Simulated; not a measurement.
# How the atoms sit in C

Diamond (C) (space group Fd3̄m, No. 227), with a = 3.572 Å. Cell and atoms were relaxed with PBE.

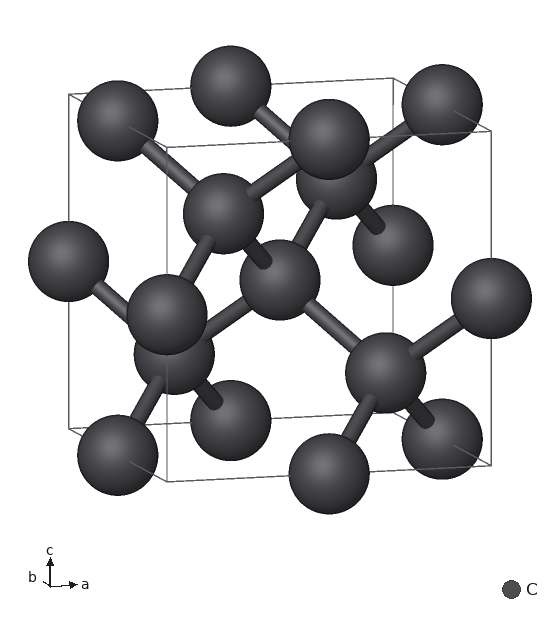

The frame is the conventional cell.

Each C has four C neighbours, 1.55 Å away, at the corners of a regular tetrahedron. Taken together, the bonds run through the whole crystal in three dimensions.

With 8 formula units in a cell of 45.6 Å³ the density is 3.50 g/cm³.

Cost of the run (cell relaxation, PBE, C, 2 atoms, k-mesh 10×10×10, cutoff 420 eV): 1.6 s of wall time on 4 threads of Intel Xeon at 2.50GHz (Skylake/Cascade Lake), shared host.
